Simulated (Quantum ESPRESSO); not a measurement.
**Wannier calculation of Ni (part 1 of 2)**

System: Ni (P-1, 2 atoms in the cell).
Method: Kohn-Sham DFT of a periodic cell, RPBE, SG15 PBE 1.2, spin-polarised (Quantum ESPRESSO 7.5).

The structure derives from a Materials Project entry.

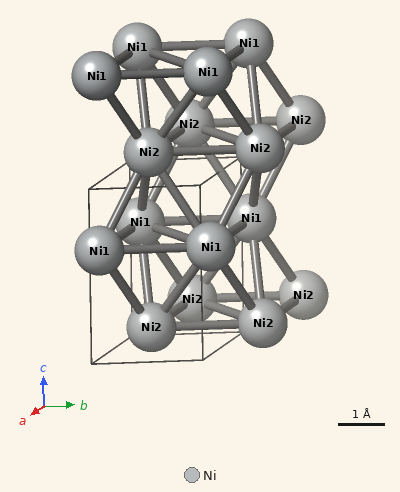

**Figure 1.** The structure (ball-and-stick view of the cell of the calculation, repeated 2 × 2 × 2, seen slightly off an axis; atoms are numbered from 1 in the order of the input). Near neighbours in the crystal (not all of them lie inside the picture): Ni has 12 Ni at 2.40 to 2.50 Å.

### Input
```
&CONTROL
  calculation = 'scf'
  prefix = 'pwscf'
  outdir = './tmp'
  pseudo_dir = './pseudo'
  tprnfor = .true.
  tstress = .true.
  disk_io = 'low'
/
&SYSTEM
  ibrav = 0
  nat = 2
  ntyp = 2
  ecutwfc = 70
  nbnd = 29
  input_dft = 'rpbe'
  occupations = 'smearing'
  smearing = 'fd'
  degauss = 0.00367493
  nspin = 2
  starting_magnetization(1) = 0.0556
  starting_magnetization(2) = -0.0556
/
&ELECTRONS
  conv_thr = 4d-10
  electron_maxstep = 120
  mixing_beta = 0.3
  diagonalization = 'rmm-paro'
  diago_david_ndim = 4
  mixing_ndim = 2
/
ATOMIC_SPECIES
Ni1   58.6934 Ni_ONCV_PBE-1.2.upf
Ni2   58.6934 Ni_ONCV_PBE-1.2.upf
CELL_PARAMETERS angstrom
   2.4950470000    0.0177440000    0.0531740000
  -1.2321560000    2.1168460000   -0.0333360000
   0.0884670000   -0.0129640000    3.9875280000
ATOMIC_POSITIONS angstrom
Ni1    1.3189962501    0.7077216666    3.0149833333
Ni2    0.0323617499    1.4139043334    0.9923826667
K_POINTS automatic
9 9 5 0 0 0
```

### File pw2wan_up.in
```
&INPUTPP
  prefix = 'pwscf'
  outdir = './tmp'
  seedname = 'w_up'
  write_mmn = .true.
  write_amn = .true.
  spin_component = 'up'
  scdm_proj = .true.
  scdm_entanglement = 'erfc'
  scdm_mu = 23.67
  scdm_sigma = 3
/
```

### File pw2wan_dn.in
```
&INPUTPP
  prefix = 'pwscf'
  outdir = './tmp'
  seedname = 'w_dn'
  write_mmn = .true.
  write_amn = .true.
  spin_component = 'down'
  scdm_proj = .true.
  scdm_entanglement = 'erfc'
  scdm_mu = 22.67
  scdm_sigma = 2
/
```

Hardware: 1 thread of Arm Neoverse V1, 24 GiB of memory available, shared host.

Launched with:
```bash
OMP_NUM_THREADS=1 pw.x -in pw.in > pw.out
OMP_NUM_THREADS=1 pw.x -in nscf.in > nscf.out
wannier90.x -pp w_up
OMP_NUM_THREADS=1 pw2wannier90.x -in pw2wan_up.in > pw2wan_up.out
wannier90.x w_up
wannier90.x -pp w_dn
OMP_NUM_THREADS=1 pw2wannier90.x -in pw2wan_dn.in > pw2wan_dn.out
wannier90.x w_dn
OMP_NUM_THREADS=1 pw.x -in bands.in > bands.out
```

### The program's output
```
This program is part of the open-source Quantum ESPRESSO suite
     for quantum simulation of materials; please cite
         "P. Giannozzi et al., J. Phys.:Condens. Matter 21 395502 (2009);
         "P. Giannozzi et al., J. Phys.:Condens. Matter 29 465901 (2017);
         "P. Giannozzi et al., J. Chem. Phys. 152 154105 (2020);
          URL
     in publications or presentations arising from this work. More details at

     IMPORTANT: XC functional enforced from input :
     Exchange-correlation= RPBE
                           (   1   4  44   4   0   0   0)
     Any further DFT definition will be discarded
     Please, verify this is what you really want

     G-vector sticks info
     --------------------
     sticks:   dense  smooth     PW     G-vecs:    dense   smooth      PW
     Sum         427     427    141                11313    11313    2141

     Using Slab Decomposition

     bravais-lattice index     =            0
     lattice parameter (alat)  =       4.7161  a.u.
     unit-cell volume          =     142.6435 (a.u.)^3
     number of atoms/cell      =            2
     number of atomic types    =            2
     number of electrons       =        36.00
     number of Kohn-Sham states=           29
     kinetic-energy cutoff     =      70.0000  Ry
     charge density cutoff     =     280.0000  Ry
     scf convergence threshold =      4.0E-10
     mixing beta               =       0.3000
     number of iterations used =            2  plain     mixing
     Exchange-correlation= RPBE
                           (   1   4  44   4   0   0   0)

     celldm(1)=   4.716145  celldm(2)=   0.000000  celldm(3)=   0.000000
     celldm(4)=   0.000000  celldm(5)=   0.000000  celldm(6)=   0.000000

     crystal axes: (cart. coord. in units of alat)
               a(1) = (   0.999748   0.007110   0.021306 )
               a(2) = (  -0.493716   0.848205  -0.013357 )
               a(3) = (   0.035448  -0.005195   1.597774 )

     reciprocal axes: (cart. coord. in units 2 pi/alat)
               b(1) = (  0.996560  0.579751 -0.020225 )
               b(2) = ( -0.008435  1.174113  0.004004 )
               b(3) = ( -0.013360  0.002085  0.626174 )

     PseudoPot. # 1 for Ni read from file:
     Ni_ONCV_PBE-1.2.upf
     Pseudo is Norm-conserving, Zval = 18.0
     Generated using ONCVPSP code by D. R. Hamann
     Using radial grid of  602 points,  6 beta functions with:
                l(1) =   0
                l(2) =   0
                l(3) =   1
                l(4) =   1
                l(5) =   2
                l(6) =   2

     PseudoPot. # 2 for Ni read from file:
     Ni_ONCV_PBE-1.2.upf
     Pseudo is Norm-conserving, Zval = 18.0
     Generated using ONCVPSP code by D. R. Hamann
     Using radial grid of  602 points,  6 beta functions with:
                l(1) =   0
                l(2) =   0
                l(3) =   1
                l(4) =   1
                l(5) =   2
                l(6) =   2

     atomic species   valence    mass     pseudopotential
     Ni1              18.00    58.69340     Ni( 1.00)
     Ni2              18.00    58.69340     Ni( 1.00)

     Starting magnetic structure
     atomic species   magnetization
     Ni1             0.056
     Ni2            -0.056

     No symmetry found

   Cartesian axes

     site n.     atom                  positions (alat units)
         1        Ni1    tau(   1) = (   0.5285125   0.2835791   1.2080825  )
         2        Ni2    tau(   2) = (   0.0129671   0.5665415   0.3976407  )

     number of k points=   203  Fermi-Dirac smearing, width (Ry)=  0.0037

     Number of k-points >= 100: set verbosity='high' to print them.

     Dense  grid:    11313 G-vectors     FFT dimensions: (  25,  25,  45)

     Generating pointlists ...
     new r_m :   0.3973 (alat units)  1.8736 (a.u.) for type    1
     new r_m :   0.3973 (alat units)  1.8736 (a.u.) for type    2

     Initial potential from superposition of free atoms

     starting charge      35.9371, renormalised to      36.0000
     Starting wfcs are random

     Self-consistent Calculation

     iteration #  1     ecut=    70.00 Ry     beta= 0.30
     ParO style diagonalization
     ethr =  1.00E-02,  avg # of iterations = 12.2

     Threshold (ethr) on eigenvalues was too large:
     Diagonalizing with lowered threshold

     ParO style diagonalization
     ethr =  5.74E-05,  avg # of iterations =  2.3

     total energy              =    -616.77987629 Ry
     estimated scf accuracy    <       0.02063099 Ry

     total magnetization       =    -0.00 Bohr mag/cell
     absolute magnetization    =     1.05 Bohr mag/cell

     iteration #  2     ecut=    70.00 Ry     beta= 0.30
     RMM-DIIS diagonalization
     ethr =  5.73E-05,  avg # of iterations =  2.5

     total energy              =    -616.78397362 Ry
     estimated scf accuracy    <       0.00997747 Ry

     total magnetization       =     0.00 Bohr mag/cell
     absolute magnetization    =     0.98 Bohr mag/cell

     iteration #  3     ecut=    70.00 Ry     beta= 0.30
     RMM-DIIS diagonalization
     ethr =  2.77E-05,  avg # of iterations =  2.5

     total energy              =    -616.78599087 Ry
     estimated scf accuracy    <       0.00224383 Ry

     total magnetization       =    -0.00 Bohr mag/cell
     absolute magnetization    =     0.82 Bohr mag/cell

     iteration #  4     ecut=    70.00 Ry     beta= 0.30
     RMM-DIIS diagonalization
     ethr =  6.23E-06,  avg # of iterations =  2.5

     total energy              =    -616.78672920 Ry
     estimated scf accuracy    <       0.00042273 Ry

     total magnetization       =     0.00 Bohr mag/cell
     absolute magnetization    =     0.67 Bohr mag/cell

     iteration #  5     ecut=    70.00 Ry     beta= 0.30
     RMM-DIIS diagonalization
     ethr =  1.17E-06,  avg # of iterations =  2.7

     total energy              =    -616.78686993 Ry
     estimated scf accuracy    <       0.00028039 Ry

     total magnetization       =    -0.01 Bohr mag/cell
     absolute magnetization    =     0.62 Bohr mag/cell

     iteration #  6     ecut=    70.00 Ry     beta= 0.30
     ParO style diagonalization
     ethr =  7.79E-07,  avg # of iterations =  3.9

     total energy              =    -616.78689985 Ry
     estimated scf accuracy    <       0.00175558 Ry

     total magnetization       =     0.03 Bohr mag/cell
     absolute magnetization    =     0.58 Bohr mag/cell

     iteration #  7     ecut=    70.00 Ry     beta= 0.30
     RMM-DIIS diagonalization
     ethr =  7.79E-07,  avg # of iterations =  2.5

     total energy              =    -616.78713769 Ry
     estimated scf accuracy    <       0.00004825 Ry

     total magnetization       =    -0.00 Bohr mag/cell
     absolute magnetization    =     0.49 Bohr mag/cell

     iteration #  8     ecut=    70.00 Ry     beta= 0.30
     RMM-DIIS diagonalization
     ethr =  1.34E-07,  avg # of iterations =  2.5

     total energy              =    -616.78717272 Ry
     estimated scf accuracy    <       0.00003097 Ry

     total magnetization       =    -0.00 Bohr mag/cell
     absolute magnetization    =     0.47 Bohr mag/cell

     iteration #  9     ecut=    70.00 Ry     beta= 0.30
     RMM-DIIS diagonalization
     ethr =  8.60E-08,  avg # of iterations =  2.7

     total energy              =    -616.78720803 Ry
     estimated scf accuracy    <       0.00001272 Ry

     total magnetization       =    -0.00 Bohr mag/cell
     absolute magnetization    =     0.43 Bohr mag/cell

     iteration # 10     ecut=    70.00 Ry     beta= 0.30
     RMM-DIIS diagonalization
     ethr =  3.53E-08,  avg # of iterations =  3.0

     total energy              =    -616.78722735 Ry
     estimated scf accuracy    <       0.00006337 Ry

     total magnetization       =    -0.01 Bohr mag/cell
     absolute magnetization    =     0.39 Bohr mag/cell

     iteration # 11     ecut=    70.00 Ry     beta= 0.30
     ParO style diagonalization
     ethr =  3.53E-08,  avg # of iterations =  3.4

     total energy              =    -616.78723347 Ry
     estimated scf accuracy    <       0.00000869 Ry

     total magnetization       =    -0.00 Bohr mag/cell
     absolute magnetization    =     0.39 Bohr mag/cell

     iteration # 12     ecut=    70.00 Ry     beta= 0.30
     RMM-DIIS diagonalization
     ethr =  2.41E-08,  avg # of iterations =  2.5

     total energy              =    -616.78723932 Ry
     estimated scf accuracy    <       0.00000314 Ry

     total magnetization       =    -0.01 Bohr mag/cell
     absolute magnetization    =     0.37 Bohr mag/cell

     iteration # 13     ecut=    70.00 Ry     beta= 0.30
     RMM-DIIS diagonalization
     ethr =  8.72E-09,  avg # of iterations =  2.8

     total energy              =    -616.78724492 Ry
     estimated scf accuracy    <       0.00000211 Ry

     total magnetization       =    -0.01 Bohr mag/cell
     absolute magnetization    =     0.36 Bohr mag/cell

     iteration # 14     ecut=    70.00 Ry     beta= 0.30
     RMM-DIIS diagonalization
     ethr =  5.86E-09,  avg # of iterations =  2.7

     total energy              =    -616.78724753 Ry
     estimated scf accuracy    <       0.00000319 Ry

     total magnetization       =    -0.02 Bohr mag/cell
     absolute magnetization    =     0.34 Bohr mag/cell

     iteration # 15     ecut=    70.00 Ry     beta= 0.30
     RMM-DIIS diagonalization
     ethr =  5.86E-09,  avg # of iterations =  2.5

     total energy              =    -616.78724839 Ry
     estimated scf accuracy    <       0.00000288 Ry

     total magnetization       =    -0.01 Bohr mag/cell
     absolute magnetization    =     0.34 Bohr mag/cell

     iteration # 16     ecut=    70.00 Ry     beta= 0.30
     ParO style diagonalization
     ethr =  5.86E-09,  avg # of iterations =  3.2

     total energy              =    -616.78724473 Ry
     estimated scf accuracy    <       0.00000284 Ry

     total magnetization       =    -0.02 Bohr mag/cell
     absolute magnetization    =     0.34 Bohr mag/cell

     iteration # 17     ecut=    70.00 Ry     beta= 0.30
     RMM-DIIS diagonalization
     ethr =  5.86E-09,  avg # of iterations =  2.6

     total energy              =    -616.78724681 Ry
     estimated scf accuracy    <       0.00000144 Ry

     total magnetization       =    -0.01 Bohr mag/cell
     absolute magnetization    =     0.33 Bohr mag/cell

     iteration # 18     ecut=    70.00 Ry     beta= 0.30
     RMM-DIIS diagonalization
     ethr =  4.00E-09,  avg # of iterations =  2.6

     total energy              =    -616.78724340 Ry
     estimated scf accuracy    <       0.00000102 Ry

     total magnetization       =    -0.01 Bohr mag/cell
     absolute magnetization    =     0.32 Bohr mag/cell

     iteration # 19     ecut=    70.00 Ry     beta= 0.30
     RMM-DIIS diagonalization
     ethr =  2.82E-09,  avg # of iterations =  3.0

     total energy              =    -616.78724787 Ry
     estimated scf accuracy    <       0.00000149 Ry

     total magnetization       =    -0.01 Bohr mag/cell
     absolute magnetization    =     0.30 Bohr mag/cell

     iteration # 20     ecut=    70.00 Ry     beta= 0.30
     RMM-DIIS diagonalization
     ethr =  2.82E-09,  avg # of iterations =  2.5

     total energy              =    -616.78724846 Ry
     estimated scf accuracy    <       0.00000091 Ry

     total magnetization       =    -0.01 Bohr mag/cell
     absolute magnetization    =     0.30 Bohr mag/cell

     iteration # 21     ecut=    70.00 Ry     beta= 0.30
     ParO style diagonalization
     ethr =  2.54E-09,  avg # of iterations =  3.3

     total energy              =    -616.78724602 Ry
     estimated scf accuracy    <       0.00000135 Ry

     total magnetization       =    -0.01 Bohr mag/cell
     absolute magnetization    =     0.31 Bohr mag/cell

     iteration # 22     ecut=    70.00 Ry     beta= 0.30
     RMM-DIIS diagonalization
     ethr =  2.54E-09,  avg # of iterations =  2.5

     total energy              =    -616.78724655 Ry
     estimated scf accuracy    <       0.00000056 Ry

     total magnetization       =    -0.01 Bohr mag/cell
     absolute magnetization    =     0.30 Bohr mag/cell

     iteration # 23     ecut=    70.00 Ry     beta= 0.30
     RMM-DIIS diagonalization
     ethr =  1.55E-09,  avg # of iterations =  2.5

     total energy              =    -616.78724699 Ry
     estimated scf accuracy    <       0.00000147 Ry

     total magnetization       =    -0.00 Bohr mag/cell
     absolute magnetization    =     0.30 Bohr mag/cell

     iteration # 24     ecut=    70.00 Ry     beta= 0.30
     RMM-DIIS diagonalization
     ethr =  1.55E-09,  avg # of iterations =  2.5

     total energy              =    -616.78724723 Ry
     estimated scf accuracy    <       0.00000089 Ry

     total magnetization       =    -0.01 Bohr mag/cell
     absolute magnetization    =     0.30 Bohr mag/cell

     iteration # 25     ecut=    70.00 Ry     beta= 0.30
     RMM-DIIS diagonalization
     ethr =  1.55E-09,  avg # of iterations =  2.5

     total energy              =    -616.78724747 Ry
     estimated scf accuracy    <       0.00000036 Ry

     total magnetization       =    -0.00 Bohr mag/cell
     absolute magnetization    =     0.30 Bohr mag/cell

     iteration # 26     ecut=    70.00 Ry     beta= 0.30
     ParO style diagonalization
     ethr =  9.94E-10,  avg # of iterations =  3.2

     total energy              =    -616.78724762 Ry
     estimated scf accuracy    <       0.00000036 Ry

     total magnetization       =    -0.00 Bohr mag/cell
     absolute magnetization    =     0.30 Bohr mag/cell

     iteration # 27     ecut=    70.00 Ry     beta= 0.30
     RMM-DIIS diagonalization
     ethr =  9.92E-10,  avg # of iterations =  2.5

     total energy              =    -616.78724760 Ry
     estimated scf accuracy    <       0.00000037 Ry

     total magnetization       =    -0.00 Bohr mag/cell
     absolute magnetization    =     0.30 Bohr mag/cell

     iteration # 28     ecut=    70.00 Ry     beta= 0.30
     RMM-DIIS diagonalization
     ethr =  9.92E-10,  avg # of iterations =  2.5

     total energy              =    -616.78724753 Ry
     estimated scf accuracy    <       0.00000074 Ry

     total magnetization       =    -0.00 Bohr mag/cell
     absolute magnetization    =     0.30 Bohr mag/cell

     iteration # 29     ecut=    70.00 Ry     beta= 0.30
     RMM-DIIS diagonalization
     ethr =  9.92E-10,  avg # of iterations =  2.5

     total energy              =    -616.78724759 Ry
     estimated scf accuracy    <       0.00000037 Ry

     total magnetization       =    -0.00 Bohr mag/cell
     absolute magnetization    =     0.30 Bohr mag/cell

     iteration # 30     ecut=    70.00 Ry     beta= 0.30
     RMM-DIIS diagonalization
     ethr =  9.92E-10,  avg # of iterations =  2.5

     total energy              =    -616.78724777 Ry
     estimated scf accuracy    <       0.00000037 Ry

     total magnetization       =    -0.00 Bohr mag/cell
     absolute magnetization    =     0.30 Bohr mag/cell

     iteration # 31     ecut=    70.00 Ry     beta= 0.30
     ParO style diagonalization
     ethr =  9.92E-10,  avg # of iterations =  2.1

     total energy              =    -616.78724734 Ry
     estimated scf accuracy    <       0.00000042 Ry

     total magnetization       =    -0.01 Bohr mag/cell
     absolute magnetization    =     0.30 Bohr mag/cell

     iteration # 32     ecut=    70.00 Ry     beta= 0.30
     RMM-DIIS diagonalization
     ethr =  9.92E-10,  avg # of iterations =  2.5

     total energy              =    -616.78724753 Ry
     estimated scf accuracy    <       0.00000058 Ry

     total magnetization       =    -0.00 Bohr mag/cell
     absolute magnetization    =     0.30 Bohr mag/cell

     iteration # 33     ecut=    70.00 Ry     beta= 0.30
     RMM-DIIS diagonalization
     ethr =  9.92E-10,  avg # of iterations =  2.5

     total energy              =    -616.78724758 Ry
     estimated scf accuracy    <       0.00000035 Ry

     total magnetization       =    -0.00 Bohr mag/cell
     absolute magnetization    =     0.30 Bohr mag/cell

     iteration # 34     ecut=    70.00 Ry     beta= 0.30
     RMM-DIIS diagonalization
     ethr =  9.64E-10,  avg # of iterations =  2.5

     total energy              =    -616.78724776 Ry
     estimated scf accuracy    <       0.00000030 Ry

     total magnetization       =    -0.00 Bohr mag/cell
     absolute magnetization    =     0.30 Bohr mag/cell

     iteration # 35     ecut=    70.00 Ry     beta= 0.30
     RMM-DIIS diagonalization
     ethr =  8.43E-10,  avg # of iterations =  2.5

     total energy              =    -616.78724807 Ry
     estimated scf accuracy    <       0.00000026 Ry

     total magnetization       =     0.00 Bohr mag/cell
     absolute magnetization    =     0.30 Bohr mag/cell

     iteration # 36     ecut=    70.00 Ry     beta= 0.30
     ParO style diagonalization
     ethr =  7.16E-10,  avg # of iterations =  2.9

     total energy              =    -616.78724791 Ry
     estimated scf accuracy    <       0.00000037 Ry

     total magnetization       =     0.00 Bohr mag/cell
     absolute magnetization    =     0.30 Bohr mag/cell

     iteration # 37     ecut=    70.00 Ry     beta= 0.30
     RMM-DIIS diagonalization
     ethr =  7.16E-10,  avg # of iterations =  2.5

     total energy              =    -616.78724808 Ry
     estimated scf accuracy    <       0.00000033 Ry

     total magnetization       =     0.00 Bohr mag/cell
     absolute magnetization    =     0.30 Bohr mag/cell

     iteration # 38     ecut=    70.00 Ry     beta= 0.30
     RMM-DIIS diagonalization
     ethr =  7.16E-10,  avg # of iterations =  2.5

     total energy              =    -616.78724853 Ry
     estimated scf accuracy    <       0.00000025 Ry
```

Timing: the Quantum ESPRESSO run behind this (2 atoms in its input) took 28 min (wall time) on one thread of Arm Neoverse V1. The machine was shared, so the time is rough.
